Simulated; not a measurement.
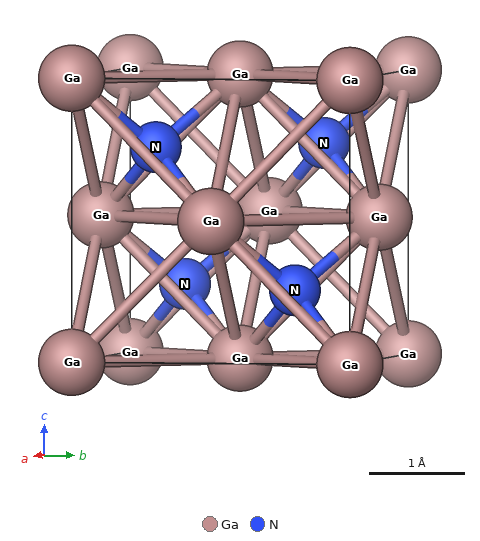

The input geometry (ball-and-stick view of the cell 4 times as large as that of the calculation, set on its symmetry axes, seen at an oblique angle).

**Run report: GaN, single-point calculation**

- system: GaN (F-43m, 2 atoms in the cell)
- method: DFT, PBEsol, plane waves, PAW, no spin polarisation

The structure derives from a Materials Project entry. Some settings of this run were made unusual or wrong on purpose.

### The input
```yaml
crystal:
  lattice:
    - [0.0, 1.49627196, 1.49627196]
    - [1.49627196, 0.0, 1.49627196]
    - [1.49627196, 1.49627196, 0.0]
  atoms:
    - { symbol: Ga, position: [0.0, 0.0, 0.0] }
    - { symbol: "N", position: [0.75, 0.75, 0.75] }
basis:
  ecutwfc: 420
kpoints:
  mp_grid: { grid: [10, 10, 10] }
hamiltonian:
  xc: pbesol
scf:
  occupations: { method: fixed }
  max_iter: 60
output:
  forces: true
  eigenvalues: true
  stress: true
```

Launch command:
```bash
dft run input.yaml --threads 1 --pin off --max-ram 3072MiB --backend cpu --events-out ev --progress --plain --runs-dir out
```

### What the program printed
```
Engine: dft, x86_64-unknown-linux-gnu
Pseudopotentials: kind: paw
Pseudopotential: Ga, paw, valence charge 13, recommended cutoff 420 eV (normal), Ga.paw
Pseudopotential: N, paw, valence charge 5, recommended cutoff 420 eV (normal), N.paw
Functional definition: PBEsol
  exchange = pbesol_x
  correlation = pbesol_c
Crystal: 2 atoms, lattice volume = 6.700 Å³
Basis set: ecut = 420 eV, 137 PW (Γ), exchange–correlation on 30×30×30 points (8 copies of the dense FFT grid, shifted against one another)
Bands: 13, of which v1, the nominal top of the filled ones, is band 9 counted from 1 (8 counted from 0)
Symmetry: 24 space group operations
Space group: F-43m (ITA 216), of the structure as read, at distance tolerance 1.9e-5 Å
k-points: 47 of 1000 (time reversal used)
Non-local potential: Ga, projectors of the file, l = 0: 2, l = 1: 2, l = 2: 3, l = 3: 1
Non-local potential: N, projectors of the file, l = 0: 2, l = 1: 2, l = 2: 1
PAW form: soft (Blöchl's): semilocal exchange-correlation on the pseudo side does not see the compensation charge
PAW frozen core: Ga, regenerated for the run's functional, and the local potential with it (the file was generated under x = pbe(κ = 0.804, μ = 0.2195149727645171), c = pbe(β = 0.06672455060314922))
PAW frozen core: N, regenerated for the run's functional, and the local potential with it (the file was generated under x = pbe(κ = 0.804, μ = 0.2195149727645171), c = pbe(β = 0.06672455060314922))
PAW one-centre angular grid: Ga, 590 points (default); XC on 64 Gauss nodes
PAW one-centre angular grid: N, 110 points (default); XC on 64 Gauss nodes
Initial density: superposition of atomic densities (neutral atoms: chi_scale 0, normalization atom), corrected by the library's trained network
Initial wavefunctions: pseudopotential atomic-orbital guess
Functional: x = pbesol(κ = 0.804, μ = 0.12345679012345678), c = pbesol(β = 0.046)
SCF iter   1: F=—  HF=-4072.170175 eV  |F-HF|=—  |Δ(HF+E_count)|=         —  Δρ=1.36e-1  dr2=5.83e-1  ethr=1.77e-3  ⟨swp⟩=6.5  Hψ=3734  notcnv=0  defer=92
preconditioner: auto → none  [insulator: Δε(μ)=4.156 eV  Ē_g=35.307 eV  n_scr=0 (ndim 8)  ℏωp=60.9 eV  f_vac=0.000  ε∞_Penn≈4.0]
SCF iter   2: F=—  HF=-4072.083680 eV  |F-HF|=—  |Δ(HF+E_count)|=   8.65e-2  Δρ=4.95e-2  dr2=5.08e-2  ethr=1.77e-3  ⟨swp⟩=4.0  Hψ=1603  notcnv=0  defer=94
SCF iter   3: F=—  HF=-4072.119115 eV  |F-HF|=—  |Δ(HF+E_count)|=   3.54e-2  Δρ=1.78e-2  dr2=7.80e-3  ethr=2.82e-4  ⟨swp⟩=4.6  Hψ=1295  notcnv=0  defer=93
SCF iter   4: F=—  HF=-4072.121825 eV  |F-HF|=—  |Δ(HF+E_count)|=   2.71e-3  Δρ=3.53e-3  dr2=4.31e-4  ethr=4.33e-5  ⟨swp⟩=3.6  Hψ=1297  notcnv=0  defer=94
SCF iter   5: F=—  HF=-4072.121264 eV  |F-HF|=—  |Δ(HF+E_count)|=   5.61e-4  Δρ=8.00e-4  dr2=1.62e-5  ethr=2.40e-6  ⟨swp⟩=3.7  Hψ=1333  notcnv=0  defer=93
SCF iter   6: F=—  HF=-4072.121238 eV  |F-HF|=—  |Δ(HF+E_count)|=   2.56e-5  Δρ=5.96e-5  dr2=8.68e-8  ethr=5.56e-10  ⟨swp⟩=16.4  Hψ=6452  notcnv=0
SCF iter   7: F=-4072.121238 eV  HF=-4072.121238 eV  |F-HF|=5.47e-10  |Δ(HF+E_count)|=  8.01e-10  Δρ=7.98e-6  dr2=6.59e-10  ethr=4.82e-10  ⟨swp⟩=7.9  Hψ=3263  notcnv=0
SCF 1 converged in 7 iterations: F = -4072.121238 eV  dr2 = 6.59e-10
  greatest PAW one-centre occupation: 1.069 electrons in one spin orbital (limit 2), on the Ga atom at site 0 (counted from 0), in its partial waves of l = 0
```

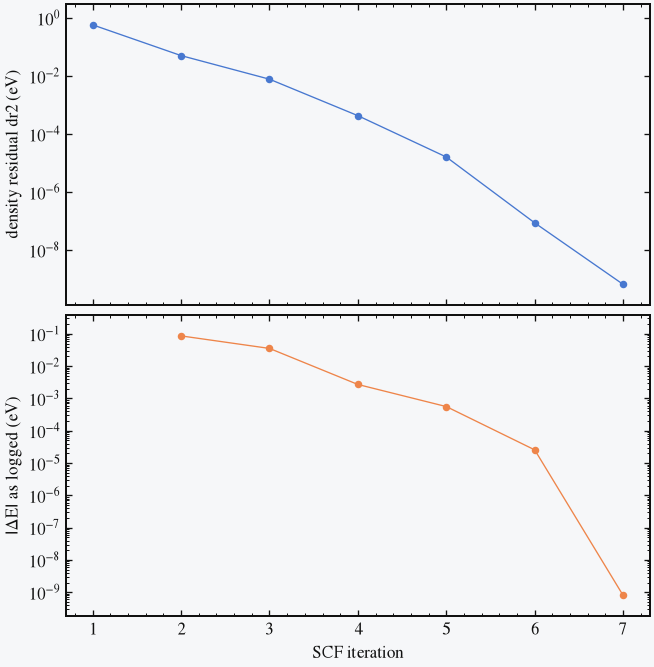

Convergence of the self-consistent field: density residual dr2 and size of the energy change against the SCF iteration. The residual falls at every step.

```
SCF converged after 7 iterations
Free energy (F): -4072.121238 eV
Harris-Foulkes:  -4072.121238 eV  (|F-HF|=5.47e-10)
Internal energy: -4072.121238 eV  (E = F + TS)
E sigma→0 (E₀):  -4072.121238 eV
Fermi energy:    47.117576 eV
--- Per-component energies (eV) ---
  E_band       = 487.594477
  E_kinetic    = 339.788381
  E_local      = -850.056043  (includes V_loc(G=0)·N_el)
  E_nonlocal   = 530.612010
  E_hartree    = 539.148430
  E_xc         = -156.006732
  E_vxc        = -168.797415  (∫ρ·V_xc dr)
  E_paw        = -2085.699137  (= ΣΔE_a)
  E_vpaw       = -442.249374  (= ΣTr[D̂ρ^β])
  E_aug_tail   = -0.000138  (compensation charges beyond the density's cutoff)
  E_ewald      = -2390.799085
  E_core_change = 0.891077  (= ΣΔE_core)
  E_smearing   = -0.000000  (= −TS)
  E_closure    = -0.000000  (closes the sum)
  Σ components = -4072.121238   (vs F -4072.121238, Δ=0.00e0)
--- Forces (eV/Å), atoms counted from 1 ---
  atom   1  Ga     0.00000000    -0.00000000    -0.00000000
  atom   2  N     -0.00000000     0.00000000    -0.00000000
  max |Σ_I F_I| component: 1.04e-15 eV/Å
--- Stress (GPa, compression-positive) ---
     2883.924550      -0.000000      -0.000000
        0.000000    2883.924550       0.000000
        0.000000       0.000000    2883.924550
  P = ⅓ Tr σ = 2883.9246 GPa (28839.246 kbar)
--- Band table (eV; the first three rows and the last of 47) ---
  k-point 0: bands = ["10.1528", "19.9014", "19.9014", "19.9014", "24.5521", "24.5521", "47.1176", "47.1176", "47.1176", "53.9405", "64.0749", "64.0749", "64.0749"]
  k-point 1: bands = ["10.6097", "19.7982", "20.0629", "20.0629", "24.4923", "24.4923", "45.5806", "46.7183", "46.7183", "54.3851", "62.2429", "64.5850", "64.5850"]
  k-point 2: bands = ["11.8852", "19.6144", "20.4339", "20.4339", "24.4340", "24.4340", "41.7212", "45.6951", "45.6951", "55.4429", "59.7187", "64.9150", "64.9150"]
  k-point 46: bands = ["16.9658", "18.7931", "22.2473", "23.6198", "24.9912", "30.0208", "32.1595", "33.2421", "35.4791", "53.7601", "61.0974", "66.5497", "72.3793"]
```

### What the run reported

- outcome: converged
- space group (tolerance 0.01 Å): F-43m (216)
- electrons treated: 18
- free energy: −4072.1212 eV
- Fermi energy: 47.118 eV
- gap on the k-point mesh: 3.78 eV
- pressure: 2883.92 GPa
- largest force (length of the vector): under 0.001 eV/Å
- hardware: 1 thread of Intel Xeon @ 2.50GHz (Skylake/Cascade Lake), 189 GiB of memory available, shared host
- wall time: 2.9 s
- peak memory: 0.28 GiB

The input was spoiled on purpose: a lattice far too small (`crystal.lattice`). The atoms are squeezed together and the pressure is enormous. The run converged all the same; its numbers are those of the faulty input and shouldn't be used.
